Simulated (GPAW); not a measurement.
# Cost against accuracy in the optics of AlN, part 2 of 2

How far do the settings move the optical read-outs of AlN? The cell comes from an older database entry, whose edges can differ from later determinations, mostly by under a per cent.

GPAW 26.7.0; DFT, PBE, plane-wave PAW (GPAW data sets), scalar-relativistic, RPA, optical limit.

So far. Step 7 (Scissors of 1 eV): ε∞ goes from 4.31 to 3.99 and the main peak goes from 7.97 to 8.97 eV, at about the same cost with the bands' step included (this step alone took 15 s, against 14 s).

The database entry behind the starting cell differs from later determinations by our own check (inner coordinate u about 0.002 short), so it need not match the best structure at ambient conditions.

### 8. Scissors of 1.5 eV

The input, df.py:

```python
from gpaw.response.df import DielectricFunction

df = DielectricFunction('full.gpw', frequencies={'type': 'nonlinear', 'domega0': 0.03, 'omega2': 8},
                        ecut=70,
                        eta=0.12,
                        nbands=33,
                        eshift=1.5,
                        txt='df.txt')
for direction in ['x', 'z']:
    df.get_dielectric_function(xc='RPA', direction=direction, filename=f'df_{direction}.csv')
```

Started as:

```console
OMP_NUM_THREADS=1 python df.py
```

Numbers of over 12 decimals in the logs are rounded to 6 here.

Log:

```text
Using integrator: PointIntegrator
NonLinearFrequencyDescriptor(from 0.000 to 50.231 eV, 466 points)
Nonperiodic BCs:  [False False False]
Using integrator: PointIntegrator
NonLinearFrequencyDescriptor(from 0.000 to 50.231 eV, 466 points)
Nonperiodic BCs:  [False False False]

Calculating chi0 body with:
    Ground state adapter containing:
    Number of spins: 1
    Number of kpoints: 1008
    Number of irreducible kpoints: 112
    Number of completely occupied states: 8
    Number of partially occupied states: 8

    Linear response parametrization:
    q_c: [0.0, 0.0, 0.0]
[...]
Calculating chi0 optical extensions with:
    Ground state adapter containing:
    Number of spins: 1
    Number of kpoints: 1008
    Number of irreducible kpoints: 112
    Number of completely occupied states: 8
    Number of partially occupied states: 8

    Linear response parametrization:
    Number of frequency points: 466
    Planewave cutoff: 70.0
    Number of bands: 33
    Number of planewaves: 55
    Broadening (eta): 0.12
Integrating chi0 head and wings.

Symmetries of q_c:
    Direct symmetries (Uq -> q): 6
    Indirect symmetries (TUq -> q): 6
In total 12 allowed symmetries.

112 groups of equivalent kpoints. 88.888889% reduction.

Integral kind: spectral function wings
```

Wall time 15 s (1 thread of Arm Neoverse V1, shared host); peak memory 0.27 GiB.

Read-outs, printed or worked out from the files:

* electronic dielectric constant ε∞, mean over x, y and z (by symmetry where fewer were run): 3.851
* main peak of Im epsilon, first axis: 9.468 eV

The runs together, line E ∥ x. The Im ε, E ∥ x by photon energy; read off at these points:

```
photon energy (eV)  base run  scissors of 1.5 eV
              0.00         0                   0
              0.50   0.00538             0.00315
              1.00    0.0111             0.00641
              1.50    0.0175             0.00992
              2.00    0.0251              0.0138
              2.50    0.0349              0.0184
              3.00    0.0486              0.0238
              3.50    0.0707              0.0307
              4.00     0.125              0.0398
              4.50     0.343              0.0530
              5.00     0.855              0.0747
              5.50     0.966               0.129
              6.00      2.46               0.349
              6.50      4.36               0.859
              7.00      5.70               0.972
              7.50      6.58                2.47
              8.00      8.34                4.36
              8.50      6.34                5.74
              8.58      6.49                6.54
              9.00      4.88                6.59
              9.50      3.99                8.33
             10.00      3.73                6.32
             10.50      3.73                4.91
             10.88      4.33                4.45
             11.00      3.99                4.02
             11.50      3.43                3.73
             12.00      4.02                3.74
             12.50      4.35                4.00
             13.00      4.36                3.44
             13.50      3.53                4.04
```

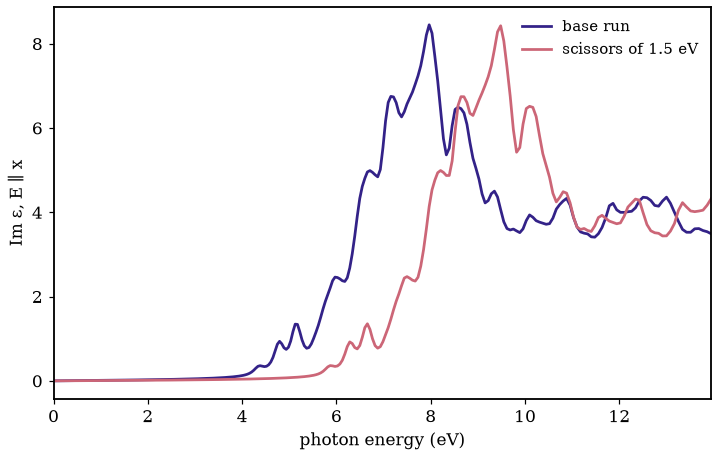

Im ε, E ∥ x, plotted against photon energy.

ε∞ goes from 4.31 to 3.85 and the main peak goes from 7.97 to 9.47 eV, at about the same cost with the bands' step included (this step alone took 15 s, against 14 s).

### 9. Runs side by side

Times include the step that made the bands; memory is that of the last step alone.

Times are for 1 thread of Arm Neoverse V1, shared host. The series side by side:

```
no.                       run  electronic dielectric constant ε∞, mean over x, y and z (by symmetry where fewer were run)  main peak of Im epsilon, first axis (eV)     time  memory (GiB)
  1  dielectric function, RPA                                                                                       4.315                                     7.969  2.5 min          0.27
  2       scissors of 0.25 eV                                                                                       4.226                                     8.218  2.5 min          0.27
  3        scissors of 0.5 eV                                                                                       4.142                                     8.468  2.5 min          0.27
  4       scissors of 0.75 eV                                                                                       4.064                                     8.718  2.5 min          0.27
  5          scissors of 1 eV                                                                                       3.988                                     8.969  2.5 min          0.27
  6        scissors of 1.5 eV                                                                                       3.851                                     9.468  2.5 min          0.27
```

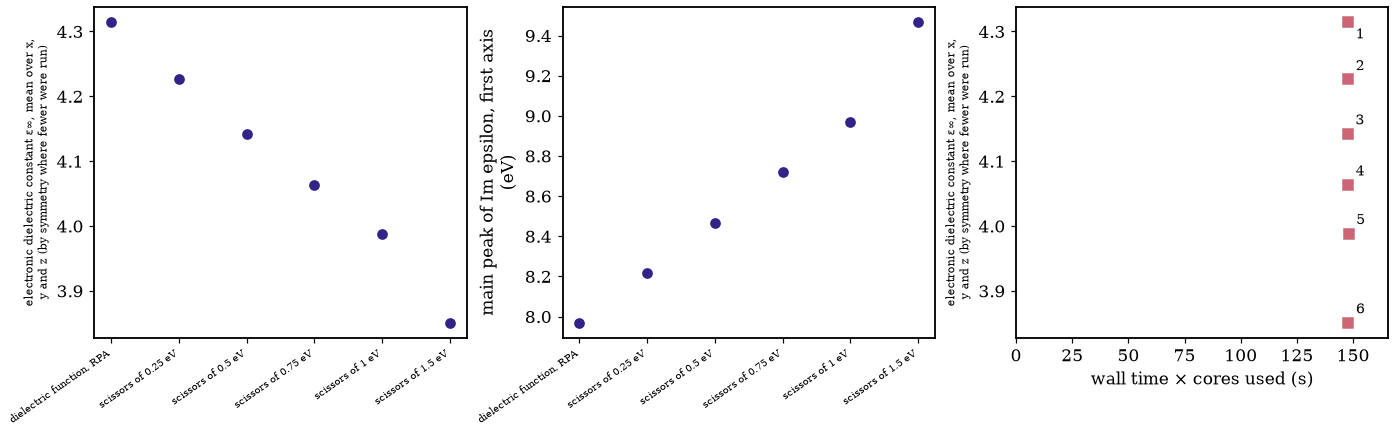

The series as plots; the last panel sets the first result against cost, with the runs numbered as in the table.

### 10. Outcome

- electronic dielectric constant ε∞, mean over x, y and z (by symmetry where fewer were run) (RPA): 4.31
- main peak of Im epsilon, first axis: 7.97 eV

**Reading.** ε∞ moves most in “scissors of 1.5 eV” (-11 %), “scissors of 1 eV” (-8 %) and “scissors of 0.75 eV” (-6 %). On the mesh the gap is 4.17 eV and the least direct gap 4.17 eV. Across the runs of step 9 the electronic dielectric constant ε∞, mean over x, y and z (by symmetry where fewer were run) runs from 3.85 (scissors of 1.5 eV) to 4.31 (dielectric function, RPA). Excitons and phonon-assisted transitions are missing; PBE gaps are as a rule too small, which pulls the onset down and ε∞ up. The sum runs over mesh points, so small or evenly spaced maxima can still be ripples of the mesh.

[Machine, clock and banner lines and Python warnings are left out of the logs.]

[Logs are printed without paths, hosts, clocks, repeated set-up lines and the standing remarks that a program may print on its own settings, such as how far it seeks lower states.]

[Hosts, paths, dates, database ids (printed as entryN), source tags and the programs' standing remarks are cut or masked in the printed files.]
